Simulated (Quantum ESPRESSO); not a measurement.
# The valence band of TiS2 as photoemission sees it, part 15 of 22

Wanted: projected DOS of TiS2, weighted into photoemission and X-ray emission spectra, at several levels of theory.

Quantum ESPRESSO 7.5; DFT, PBE, plane waves, ultrasoft GBRV pseudopotentials, scalar-relativistic (the session's first sound run).

So far. Step 13 (With PBEsol: bands): Of the bands kept, 3 cross the Fermi level on this path. Step 14 (Another Hubbard U: self-consistent run): The run ends at a pressure of 7.71 GPa, with forces up to 0.18 eV/Å.

The database entry behind the starting cell is an old determination (1949), so it need not match the best structure at ambient conditions.

## Step 16: Projected DOS and spectra

Level of this step: DFT, PBE+U, plane waves, ultrasoft GBRV pseudopotentials, scalar-relativistic (Quantum ESPRESSO).

projwfc.x splits the states by atom and shell, which the spectra need, since each shell has its own cross section.

The input, projwfc.in:

```
&projwfc
  prefix = 'pes'
  outdir = './tmp'
  filpdos = 'pes'
  ngauss = 0
  degauss = 0.00735
  DeltaE = 0.05
  Emin = -19.16
  Emax = 20.84
/
```

Command:

```bash
OMP_NUM_THREADS=1 mpirun -n 4 projwfc.x -nk 4 -in projwfc.in > projwfc.out
```

What it wrote:

```text
[banner, memory and clock lines left out]
Program PROJWFC v.7.5 starts

          URL

     ./tmp/pes.save/

     IMPORTANT: XC functional enforced from input :
     Exchange-correlation= PBE
                           (   1   4   3   4   0   0   0)
     Any further DFT definition will be discarded
     Please, verify this is what you really want

     G-vector sticks info

     Check: negative core charge=   -0.000003

     negative rho (up, down):  1.778E-03 0.000E+00

     Gaussian broadening (read from input): ngauss,degauss=   0    0.007350

     Calling projwave ....

  Problem Sizes
  natomwfc =           18
  nbnd     =           22
  nkstot   =          131
  npwx     =         1681
  nkb      =           54

     Atomic states used for projection
     (read from pseudopotential files):

     state #   1: atom   1 (Ti ), wfc  1 (l=0 m= 1)
     state #   2: atom   1 (Ti ), wfc  2 (l=1 m= 1)
     state #   3: atom   1 (Ti ), wfc  2 (l=1 m= 2)
     state #   4: atom   1 (Ti ), wfc  2 (l=1 m= 3)
     state #   5: atom   1 (Ti ), wfc  3 (l=0 m= 1)
     state #   6: atom   1 (Ti ), wfc  4 (l=2 m= 1)
     state #   7: atom   1 (Ti ), wfc  4 (l=2 m= 2)
     state #   8: atom   1 (Ti ), wfc  4 (l=2 m= 3)
     state #   9: atom   1 (Ti ), wfc  4 (l=2 m= 4)
     state #  10: atom   1 (Ti ), wfc  4 (l=2 m= 5)
     state #  11: atom   2 (S  ), wfc  1 (l=0 m= 1)
     state #  12: atom   2 (S  ), wfc  2 (l=1 m= 1)
     state #  13: atom   2 (S  ), wfc  2 (l=1 m= 2)
     state #  14: atom   2 (S  ), wfc  2 (l=1 m= 3)
     state #  15: atom   3 (S  ), wfc  1 (l=0 m= 1)
     state #  16: atom   3 (S  ), wfc  2 (l=1 m= 1)
     state #  17: atom   3 (S  ), wfc  2 (l=1 m= 2)
     state #  18: atom   3 (S  ), wfc  2 (l=1 m= 3)

 k =   0.0000000000  0.0000000000  0.0000000000
==== e(   1) =   -51.30956 eV ====
     psi = 0.981*[#   1]+0.006*[#  12]+0.006*[#  16]+0.003*[#   5]+0.002*[#  11]
          +0.002*[#  15]
    |psi|^2 = 1.000
==== e(   2) =   -27.45645 eV ====
     psi = 0.991*[#   2]+0.003*[#  11]+0.003*[#  15]+0.001*[#  12]+0.001*[#  16]

    |psi|^2 = 1.000
==== e(   3) =   -27.42809 eV ====
     psi = 0.499*[#   3]+0.499*[#   4]
    |psi|^2 = 1.000
==== e(   4) =   -27.42809 eV ====
     psi = 0.499*[#   3]+0.499*[#   4]
    |psi|^2 = 1.000
==== e(   5) =    -5.78722 eV ====
     psi = 0.357*[#   5]+0.316*[#  11]+0.316*[#  15]+0.008*[#   1]+0.001*[#  12]
          +0.001*[#  16]
    |psi|^2 = 1.000
==== e(   6) =    -4.03156 eV ====
     psi = 0.491*[#  11]+0.491*[#  15]+0.007*[#   2]+0.002*[#  12]+0.002*[#  16]

    |psi|^2 = 0.995
==== e(   7) =     2.83799 eV ====
     psi = 0.406*[#  12]+0.406*[#  16]+0.071*[#   6]+0.046*[#   5]+0.028*[#  11]
          +0.028*[#  15]+0.010*[#   1]
    |psi|^2 = 0.994
==== e(   8) =     5.16696 eV ====
     psi = 0.140*[#   9]+0.140*[#  10]+0.122*[#  13]+0.122*[#  14]+0.122*[#  17]
          +0.122*[#  18]+0.107*[#   7]+0.107*[#   8]
    |psi|^2 = 0.985
==== e(   9) =     5.16696 eV ====
     psi = 0.140*[#   9]+0.140*[#  10]+0.122*[#  13]+0.122*[#  14]+0.122*[#  17]
          +0.122*[#  18]+0.107*[#   7]+0.107*[#   8]
    |psi|^2 = 0.985
==== e(  10) =     8.03486 eV ====
     psi = 0.490*[#  12]+0.490*[#  16]+0.002*[#  11]+0.002*[#  15]+0.002*[#   2]

    |psi|^2 = 0.987
==== e(  11) =     8.09853 eV ====
     psi = 0.246*[#  13]+0.246*[#  14]+0.246*[#  17]+0.246*[#  18]+0.001*[#   3]
          +0.001*[#   4]
    |psi|^2 = 0.988
==== e(  12) =     8.09853 eV ====
     psi = 0.246*[#  13]+0.246*[#  14]+0.246*[#  17]+0.246*[#  18]+0.001*[#   3]
          +0.001*[#   4]
    |psi|^2 = 0.988
==== e(  13) =     9.84135 eV ====
     psi = 0.358*[#   7]+0.358*[#   8]+0.092*[#   9]+0.092*[#  10]+0.014*[#  13]
          +0.014*[#  14]+0.014*[#  17]+0.014*[#  18]
    |psi|^2 = 0.956
==== e(  14) =     9.84135 eV ====
     psi = 0.358*[#   7]+0.358*[#   8]+0.092*[#   9]+0.092*[#  10]+0.014*[#  13]
          +0.014*[#  14]+0.014*[#  17]+0.014*[#  18]
    |psi|^2 = 0.956
==== e(  15) =    10.49729 eV ====
     psi = 0.872*[#   6]+0.037*[#  12]+0.037*[#  16]+0.002*[#   5]
    |psi|^2 = 0.949
==== e(  16) =    11.42352 eV ====
     psi = 0.249*[#   9]+0.249*[#  10]+0.113*[#  13]+0.113*[#  14]+0.113*[#  17]
          +0.113*[#  18]+0.015*[#   7]+0.015*[#   8]
    |psi|^2 = 0.982
[...]
psi = 0.249*[#   9]+0.249*[#  10]+0.113*[#  13]+0.113*[#  14]+0.113*[#  17]
          +0.113*[#  18]+0.015*[#   7]+0.015*[#   8]
[...]
psi = 0.004*[#  12]+0.004*[#  16]+0.002*[#  11]+0.002*[#  15]
[...]
psi = 0.548*[#   5]+0.141*[#  11]+0.141*[#  15]+0.044*[#  12]+0.044*[#  16]
          +0.002*[#   6]
[...]
psi = 0.052*[#   6]
[...]
k =   0.0000000000  0.0000000000  0.0748902546
[...]
psi = 0.980*[#   1]+0.007*[#  12]+0.007*[#  16]+0.003*[#   5]+0.002*[#  11]
          +0.002*[#  15]
[...]
psi = 0.499*[#   3]+0.499*[#   4]
[...]
psi = 0.499*[#   3]+0.499*[#   4]
[...]
+0.003*[#  16]
[...]
+0.002*[#   5]
[...]
+0.033*[#  15]+0.010*[#   1]
[...]
+0.122*[#  18]+0.108*[#   7]+0.108*[#   8]
[...]
+0.122*[#  18]+0.108*[#   7]+0.108*[#   8]
[...]
+0.003*[#   5]+0.002*[#   2]
[...]
+0.001*[#   4]
[...]
+0.001*[#   4]
[...]
+0.013*[#  14]+0.013*[#  17]+0.013*[#  18]
[...]
+0.013*[#  14]+0.013*[#  17]+0.013*[#  18]
[...]
+0.003*[#  15]
[...]
+0.114*[#  18]+0.017*[#   7]+0.017*[#   8]
[...]
+0.114*[#  18]+0.017*[#   7]+0.017*[#   8]
[...]
+0.001*[#   1]
[...]
psi = 0.049*[#   6]
[...]
k =   0.0000000000  0.0000000000  0.1497805092
[...]
+0.002*[#  15]
[...]
psi = 0.991*[#   2]+0.003*[#  11]+0.003*[#  15]
[...]
psi = 0.499*[#   3]+0.499*[#   4]
[...]
psi = 0.499*[#   3]+0.499*[#   4]
[...]
+0.008*[#  16]
[...]
+0.007*[#   2]
[...]
+0.042*[#   5]+0.009*[#   1]
[...]
+0.121*[#  18]+0.109*[#   7]+0.109*[#   8]
[...]
+0.121*[#  18]+0.109*[#   7]+0.109*[#   8]
[...]
+0.011*[#  17]+0.011*[#  18]+0.009*[#   7]+0.009*[#   8]+0.003*[#   9]
          +0.003*[#  10]+0.001*[#  11]+0.001*[#  15]+0.001*[#   5]
[...]
+0.092*[#  18]+0.028*[#   6]+0.011*[#   7]+0.011*[#   8]+0.008*[#  12]
          +0.008*[#  16]+0.004*[#  11]+0.004*[#  15]+0.002*[#   5]
[...]
psi = 0.045*[#   6]+0.001*[#   9]+0.001*[#  10]
[...]
k =   0.0000000000  0.0962250449  0.1497805092
[...]
psi = 0.991*[#   2]+0.003*[#  11]+0.003*[#  15]
[...]
+0.007*[#   6]+0.004*[#  11]+0.004*[#  15]+0.002*[#   5]
[...]
+0.001*[#  11]+0.001*[#  15]+0.001*[#   9]+0.001*[#  10]
[...]
+0.005*[#   9]+0.005*[#  10]+0.005*[#  11]+0.005*[#  15]
[...]
+0.006*[#  15]+0.005*[#  12]+0.005*[#  16]+0.003*[#   5]
[...]
+0.003*[#  17]+0.003*[#  18]+0.003*[#   7]+0.003*[#   8]
[...]
psi = 0.038*[#   6]+0.003*[#   9]+0.003*[#  10]
[...]
k =   0.0000000000  0.0962250449  0.2246707638
[...]
psi = 0.991*[#   2]+0.003*[#  11]+0.003*[#  15]
[...]
+0.009*[#   7]+0.009*[#   8]+0.002*[#   9]+0.002*[#  10]
[...]
+0.006*[#  15]+0.002*[#  12]+0.002*[#  16]+0.002*[#   5]
[...]
+0.002*[#   7]+0.002*[#   8]+0.002*[#  11]+0.002*[#  15]
[...]
+0.002*[#  14]+0.002*[#  15]+0.002*[#  17]+0.002*[#  18]
[...]
k =   0.0000000000  0.0962250449 -0.2995610184
[...]
psi = 0.991*[#   2]+0.003*[#  11]+0.003*[#  15]
[...]
psi = 0.499*[#   3]+0.499*[#   4]
[...]
+0.003*[#  13]+0.003*[#  14]+0.003*[#  17]+0.003*[#  18]
[...]
psi = 0.002*[#  13]+0.002*[#  14]+0.002*[#  17]+0.002*[#  18]
[...]
psi = 0.012*[#   9]+0.012*[#  10]+0.004*[#   7]+0.004*[#   8]
[...]
k =   0.0000000000  0.1924500897  0.0000000000
[...]
psi = 0.487*[#   3]+0.487*[#   4]+0.019*[#   2]+0.001*[#   5]
[...]
psi = 0.498*[#   3]+0.498*[#   4]
[...]
psi = 0.003*[#  13]+0.003*[#  14]+0.003*[#  17]+0.003*[#  18]
[...]
k =   0.0000000000  0.1924500897  0.0748902546
[...]
psi = 0.498*[#   3]+0.498*[#   4]
[...]
psi = 0.002*[#   7]+0.002*[#   8]
[...]
psi = 0.003*[#  13]+0.003*[#  14]+0.003*[#  17]+0.003*[#  18]
[...]
k =   0.0000000000  0.1924500897  0.1497805092
[...]
psi = 0.498*[#   3]+0.498*[#   4]
[...]
k =   0.0000000000  0.1924500897  0.2246707638
[...]
psi = 0.498*[#   3]+0.498*[#   4]
[...]
psi = 0.001*[#   7]+0.001*[#   8]
[...]
k =   0.0000000000  0.1924500897 -0.2995610184
[...]
psi = 0.498*[#   3]+0.498*[#   4]
[...]
k =   0.0000000000  0.2886751346  0.0000000000
[...]
psi = 0.021*[#   6]+0.004*[#   9]+0.004*[#  10]
[...]
k =   0.0000000000  0.2886751346  0.0748902546
[...]
k =   0.0000000000  0.2886751346  0.1497805092
[...]
k =   0.0000000000  0.2886751346  0.2246707638
[...]
k =   0.0000000000  0.2886751346 -0.2995610184
[...]
k =   0.0000000000  0.3849001794  0.0000000000
[...]
+0.003*[#  18]
[...]
+0.001*[#   1]
[...]
k =   0.0000000000  0.3849001794  0.0748902546
[...]
+0.001*[#  18]
[...]
+0.002*[#   1]
[...]
+0.001*[#   1]
[...]
+0.139*[#  18]+0.059*[# 
[... cut ...]
[...]
+0.002*[#   1]
[...]
k =  -0.0833333333  0.3367876570 -0.1497805092
[...]
k =  -0.0833333333  0.3367876570 -0.2246707638
[...]
+0.008*[#  10]+0.006*[#   5]+0.002*[#   2]
[...]
+0.009*[#   6]+0.005*[#  11]+0.005*[#  15]
[...]
+0.020*[#  18]+0.002*[#  11]+0.002*[#  15]
[...]
+0.002*[#  12]+0.002*[#  16]+0.002*[#   9]+0.002*[#  10]
[...]
k =  -0.0833333333  0.4330127019 -0.0748902546
[...]
+0.002*[#  12]+0.002*[#  16]+0.001*[#   5]
[...]
+0.001*[#   3]+0.001*[#   4]
[...]
+0.002*[#   1]
[...]
+0.001*[#   3]+0.001*[#   4]
[...]
+0.002*[#   4]+0.002*[#   1]
[...]
+0.025*[#   6]+0.018*[#   5]+0.010*[#  11]+0.010*[#  15]
[...]
+0.015*[#   6]+0.006*[#  11]+0.006*[#  15]
[...]
+0.018*[#  11]+0.018*[#  15]+0.002*[#   2]+0.001*[#   5]
[...]
+0.009*[#   6]+0.005*[#   5]+0.002*[#   3]+0.002*[#   4]
[...]
+0.009*[#  16]+0.009*[#  11]+0.009*[#  15]+0.008*[#   5]
[...]
+0.006*[#  16]+0.002*[#   5]+0.001*[#  11]+0.001*[#  15]
[...]
+0.010*[#  17]+0.010*[#  18]+0.001*[#  11]+0.001*[#  15]
[...]
+0.002*[#  15]+0.001*[#  12]+0.001*[#  16]
[...]
+0.023*[#  18]+0.010*[#  11]+0.010*[#  15]+0.001*[#   5]
[...]
+0.002*[#  11]+0.002*[#  15]
[...]
+0.014*[#  17]+0.014*[#  18]+0.012*[#  12]+0.012*[#  16]+0.007*[#   7]
          +0.007*[#   8]+0.007*[#  11]+0.007*[#  15]+0.004*[#   6]+0.003*[#   1]

[...]
+0.003*[#   8]+0.002*[#  13]+0.002*[#  14]+0.002*[#  17]+0.002*[#  18]
          +0.001*[#  12]+0.001*[#  16]
    |psi|^2 = 0.076
==== e(  21) =    17.34349 eV ====
     psi = 0.064*[#   5]+0.009*[#  13]+0.009*[#  14]+0.009*[#  17]+0.009*[#  18]
          +0.005*[#  12]+0.005*[#  16]+0.004*[#   6]+0.002*[#   7]+0.002*[#   8]
          +0.002*[#  11]+0.002*[#  15]+0.001*[#   1]+0.001*[#   9]+0.001*[#  10]

    |psi|^2 = 0.123
==== e(  22) =    18.11569 eV ====
     psi = 0.143*[#   5]+0.017*[#  12]+0.017*[#  16]+0.010*[#  13]+0.010*[#  14]
          +0.010*[#  17]+0.010*[#  18]+0.005*[#  11]+0.005*[#  15]+0.003*[#   6]
          +0.003*[#   7]+0.003*[#   8]+0.002*[#   1]
    |psi|^2 = 0.237

 k =  -0.0833333333  0.4330127019 -0.1497805092
==== e(   1) =   -51.30006 eV ====
     psi = 0.981*[#   1]+0.003*[#  13]+0.003*[#  14]+0.003*[#  17]+0.003*[#  18]
          +0.002*[#  12]+0.002*[#  16]+0.001*[#   5]
    |psi|^2 = 1.000
==== e(   2) =   -27.52431 eV ====
     psi = 0.492*[#   3]+0.492*[#   4]+0.004*[#  12]+0.004*[#  16]+0.002*[#  11]
          +0.002*[#  15]+0.001*[#   5]
    |psi|^2 = 1.000
==== e(   3) =   -27.45493 eV ====
     psi = 0.496*[#   3]+0.496*[#   4]+0.002*[#   2]+0.001*[#  13]+0.001*[#  14]
          +0.001*[#  17]+0.001*[#  18]
    |psi|^2 = 1.000
==== e(   4) =   -27.43750 eV ====
     psi = 0.988*[#   2]+0.002*[#  13]+0.002*[#  14]+0.002*[#  17]+0.002*[#  18]
          +0.001*[#   3]+0.001*[#   4]
    |psi|^2 = 1.000
==== e(   5) =    -4.28723 eV ====
     psi = 0.422*[#  11]+0.422*[#  15]+0.099*[#   5]+0.009*[#  12]+0.009*[#  16]
          +0.005*[#  13]+0.005*[#  14]+0.005*[#  17]+0.005*[#  18]+0.003*[#   3]
          +0.003*[#   4]+0.002*[#   1]+0.002*[#   7]+0.002*[#   8]+0.002*[#   9]
          +0.002*[#  10]
    |psi|^2 = 0.997
==== e(   6) =    -3.96090 eV ====
     psi = 0.454*[#  11]+0.454*[#  15]+0.024*[#   7]+0.024*[#   8]+0.012*[#   9]
          +0.012*[
```

Wall time 1.7 s (4 MPI ranks of Intel Xeon Platinum 8488C (Sapphire Rapids), shared host); 6.1 s of CPU time.

This step gave:

| Property | Result |
| --- | --- |
| zero of energy | valence-band maximum |
| gap from the DOS mesh | 1.372 eV |
| share of occupied states in no projected shell | 0.0125 of the occupied states in the window |

This run's widths, added to any smearing of the DOS itself: Gaussian 0.3 eV, Lorentzian 0.05 eV. The intensity by binding energy, zero at the valence-band maximum; values in % of the maximum within 13 eV:

```csv
binding energy (eV),21.2 eV,60 eV,100 eV,1486.7 eV,5414.7 eV
0,3.22,1.71,2.43,1.03,0.311
2,34.2,24.1,29.1,10.6,3.72
4,32.4,23.5,28.2,11.0,4.67
6,0.304,0.231,0.273,0.116,0.0582
8,0.0686,0.0695,0.0802,0.0562,0.0434
10,0.0323,0.0879,0.101,0.140,0.135
12,-,47.4,54.3,95.8,95.8
14,-,0.526,0.633,1.26,1.30
```

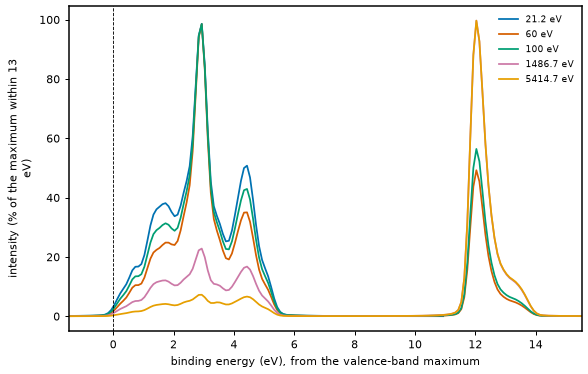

Intensity against binding energy.

Maxima picked by a test of local sharpness, so broad peaks and shoulders can be missing; peaks within 0.45 eV of a curve's cut are left out. Valence peaks, by row:

```csv
photon energy (eV),binding energy (eV),height (% of the maximum within 13 eV),main shell,its share (%)
21.2,4.409,51.16,S 3p,81.95
21.2,2.909,100,S 3p,56.55
21.2,1.709,38.2,S 3p,85.32
60,12.06,49.32,S 3s,78.99
60,4.409,35.42,S 3p,53.88
60,2.909,100,Ti 3d,73.5
60,1.759,24.95,S 3p,58.79
100,12.06,56.54,S 3s,84.44
100,4.409,43.31,S 3p,68.91
100,2.909,100,Ti 3d,58.81
100,1.759,31.37,S 3p,73.11
1487,12.06,100,S 3s,98.78
1487,4.409,16.82,S 3p,81.14
1487,2.909,23.13,S 3p,79.59
1487,1.709,12.14,S 3p,87.38
5415,12.06,100,S 3s,99.32
5415,4.459,6.636,S 3p,56.87
5415,2.909,7.363,S 3p,69.89
5415,1.709,4.165,S 3p,71.22
```

Spectra as before, but with a recipe of its own (widths, and in some runs the light), which changes peak heights and what is resolved: Gaussian 0.3 eV, Lorentzian 0.05 eV plus 0 times the binding energy, unpolarised light, analyser at 90°, Fermi edge at 20 K; some photon energies differ too.

(Continued in part 16 of 22.)

[Logs are printed without paths, hosts, clocks, repeated set-up lines and the standing remarks that a program may print on its own settings, such as how far it seeks lower states.]

[Hosts, paths, dates, database ids (printed as entryN), source tags and the programs' standing remarks are cut or masked in the printed files.]

[Maps of the electrostatic potential energy from the unnamed code leave out the sawtooth potential of an applied field or a dipole correction, so their vacuum need not be flat; work functions include it.]

[Peak lists hold at most the 14 tallest peaks of each spectrum; further lines can be left out.]
